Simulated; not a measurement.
# InGaAs2: the cost of one run

Computed with an electronic-structure code (DFT PBE, scalar-relativistic, plane waves, PAW, unless a step's input says otherwise).

## 1. Starting point

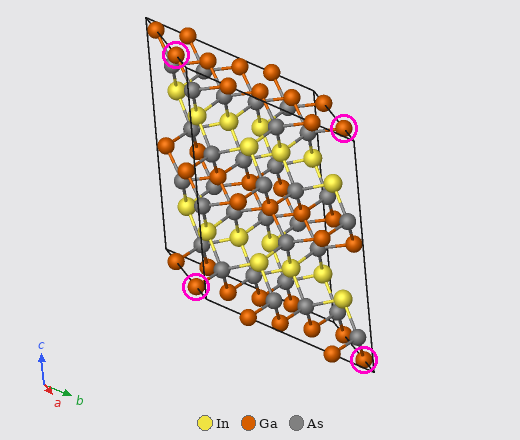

The starting structure, seen slightly off an axis (indium yellow, gallium orange, arsenic grey). Atoms on the faces are drawn again on the opposite ones. Atom 17 is ringed.

Structure file:

```
In Ga As
1.0
    -8.45000   -8.45000    0.00000
     8.45000   -8.45000    0.00000
     0.00000    8.45000   11.92430
In Ga As
16 16 32
Cartesian
  -4.2250 -4.2250 2.9811
  -4.2250 -4.2250 8.9432
  -4.2250 0.0000 8.9432
  -4.2250 -8.4500 2.9811
  0.0000 -4.2250 8.9432
  0.0000 -12.6750 2.9811
  0.0000 0.0000 2.9811
  0.0000 0.0000 8.9432
  0.0000 -8.4500 2.9811
  0.0000 -8.4500 8.9432
  0.0000 4.2250 8.9432
  0.0000 -4.2250 2.9811
  4.2250 0.0000 8.9432
  4.2250 -8.4500 2.9811
  4.2250 -4.2250 2.9811
  4.2250 -4.2250 8.9432
  -6.3375 -6.3375 0.0000
  2.1125 2.1125 5.9621
  -6.3375 -2.1125 5.9621
  2.1125 -2.1125 0.0000
  -2.1125 -6.3375 5.9621
  6.3375 -6.3375 0.0000
  -2.1125 -2.1125 0.0000
  -2.1125 -2.1125 5.9621
  -2.1125 -10.5625 0.0000
  6.3375 -2.1125 5.9621
  -2.1125 2.1125 5.9621
  -2.1125 -6.3375 0.0000
  2.1125 -2.1125 5.9621
  2.1125 -10.5625 0.0000
  2.1125 -6.3375 0.0000
  2.1125 -6.3375 5.9621
  -6.3375 -4.2250 4.5818
  -6.3375 0.0000 10.5439
  -2.1125 -4.2250 4.5818
  -2.1125 -4.2250 10.5439
  -2.1125 0.0000 4.5818
  -2.1125 0.0000 10.5439
  -2.1125 -8.4500 4.5818
  -2.1125 4.2250 10.5439
  2.1125 -4.2250 10.5439
  2.1125 0.0000 4.5818
  2.1125 0.0000 10.5439
  2.1125 -8.4500 4.5818
  2.1125 4.2250 10.5439
  2.1125 -4.2250 4.5818
  6.3375 0.0000 10.5439
  6.3375 -4.2250 4.5818
  -4.2250 -6.3375 7.3425
  -4.2250 -2.1125 7.3425
  -4.2250 -10.5625 1.3804
  -4.2250 -6.3375 1.3804
  0.0000 -14.7875 1.3804
  0.0000 -2.1125 7.3425
  0.0000 -10.5625 1.3804
  0.0000 -10.5625 7.3425
  0.0000 2.1125 7.3425
  0.0000 -6.3375 1.3804
  0.0000 -6.3375 7.3425
  0.0000 -2.1125 1.3804
  4.2250 -10.5625 1.3804
  4.2250 -6.3375 1.3804
  4.2250 -6.3375 7.3425
  4.2250 -2.1125 7.3425
```

The runs take a perfect supercell of 64 atoms; the defect goes to fractional position (0.750, 0.000, 0.000).

## 2. The perfect supercell

File input.yaml:

```yaml
crystal:
  lattice:
    - [-8.450002, -8.450002, 0.0]
    - [8.450002, -8.450002, 0.0]
    - [0.0, 8.450002, 11.924296]
  atoms:
    - { symbol: In, position: [0.625, 0.125, 0.25] }
    - { symbol: In, position: [0.875, 0.375, 0.75] }
    - { symbol: In, position: [0.625, 0.125, 0.75] }
    - { symbol: In, position: [0.875, 0.375, 0.25] }
    - { symbol: In, position: [0.625, 0.625, 0.75] }
    - { symbol: In, position: [0.875, 0.875, 0.25] }
    - { symbol: In, position: [0.125, 0.125, 0.25] }
    - { symbol: In, position: [0.375, 0.375, 0.75] }
    - { symbol: In, position: [0.625, 0.625, 0.25] }
    - { symbol: In, position: [0.875, 0.875, 0.75] }
    - { symbol: In, position: [0.125, 0.125, 0.75] }
    - { symbol: In, position: [0.375, 0.375, 0.25] }
    - { symbol: In, position: [0.125, 0.625, 0.75] }
    - { symbol: In, position: [0.375, 0.875, 0.25] }
    - { symbol: In, position: [0.125, 0.625, 0.25] }
    - { symbol: In, position: [0.375, 0.875, 0.75] }
    - { symbol: Ga, position: [0.75, 0.0, 0.0] }
    - { symbol: Ga, position: [0.0, 0.25, 0.5] }
    - { symbol: Ga, position: [0.75, 0.0, 0.5] }
    - { symbol: Ga, position: [0.0, 0.25, 0.0] }
    - { symbol: Ga, position: [0.75, 0.5, 0.5] }
    - { symbol: Ga, position: [0.0, 0.75, 0.0] }
    - { symbol: Ga, position: [0.25, 0.0, 0.0] }
    - { symbol: Ga, position: [0.5, 0.25, 0.5] }
    - { symbol: Ga, position: [0.75, 0.5, 0.0] }
    - { symbol: Ga, position: [0.0, 0.75, 0.5] }
    - { symbol: Ga, position: [0.25, 0.0, 0.5] }
    - { symbol: Ga, position: [0.5, 0.25, 0.0] }
    - { symbol: Ga, position: [0.25, 0.5, 0.5] }
    - { symbol: Ga, position: [0.5, 0.75, 0.0] }
    - { symbol: Ga, position: [0.25, 0.5, 0.0] }
    - { symbol: Ga, position: [0.5, 0.75, 0.5] }
    - { symbol: As, position: [0.817119, 0.067119, 0.384238] }
    - { symbol: As, position: [0.817119, 0.067119, 0.884238] }
    - { symbol: As, position: [0.567119, 0.317119, 0.384238] }
    - { symbol: As, position: [0.817119, 0.567119, 0.884238] }
    - { symbol: As, position: [0.317119, 0.067119, 0.384238] }
    - { symbol: As, position: [0.567119, 0.317119, 0.884238] }
    - { symbol: As, position: [0.817119, 0.567119, 0.384238] }
    - { symbol: As, position: [0.317119, 0.067119, 0.884238] }
    - { symbol: As, position: [0.567119, 0.817119, 0.884238] }
    - { symbol: As, position: [0.067119, 0.317119, 0.384238] }
    - { symbol: As, position: [0.317119, 0.567119, 0.884238] }
    - { symbol: As, position: [0.567119, 0.817119, 0.384238] }
    - { symbol: As, position: [0.067119, 0.317119, 0.884238] }
    - { symbol: As, position: [0.317119, 0.567119, 0.384238] }
    - { symbol: As, position: [0.067119, 0.817119, 0.884238] }
    - { symbol: As, position: [0.067119, 0.817119, 0.384238] }
    - { symbol: As, position: [0.932881, 0.432881, 0.615762] }
    - { symbol: As, position: [0.682881, 0.182881, 0.615762] }
    - { symbol: As, position: [0.932881, 0.432881, 0.115762] }
    - { symbol: As, position: [0.682881, 0.182881, 0.115762] }
    - { symbol: As, position: [0.932881, 0.932881, 0.115762] }
    - { symbol: As, position: [0.432881, 0.432881, 0.615762] }
    - { symbol: As, position: [0.682881, 0.682881, 0.115762] }
    - { symbol: As, position: [0.932881, 0.932881, 0.615762] }
    - { symbol: As, position: [0.182881, 0.182881, 0.615762] }
    - { symbol: As, position: [0.432881, 0.432881, 0.115762] }
    - { symbol: As, position: [0.682881, 0.682881, 0.615762] }
    - { symbol: As, position: [0.182881, 0.182881, 0.115762] }
    - { symbol: As, position: [0.432881, 0.932881, 0.115762] }
    - { symbol: As, position: [0.182881, 0.682881, 0.115762] }
    - { symbol: As, position: [0.432881, 0.932881, 0.615762] }
    - { symbol: As, position: [0.182881, 0.682881, 0.615762] }
basis:
  ecutwfc: 420
  fft_grid_basis: typed
kpoints:
  mp_grid: { grid: [1, 1, 1] }
hamiltonian:
  xc: pbe
  pseudopotentials: { kind: paw }
scf:
  occupations: { method: gaussian, width: 0.05 }
output:
  forces: true
  stress: false
  eigenvalues: true
  bader: false
  write_density: true
  volumetric_format: npy
```

The run is started by

```bash
$ dft run input.yaml --threads 8 --pin off --max-ram 16384MiB --backend cpu --events-out ev --progress --plain --runs-dir out
```

What time and memory should one allow on 8 threads of Arm Neoverse V2, shared host?

About 13 s, with a peak of 2.6 GiB.
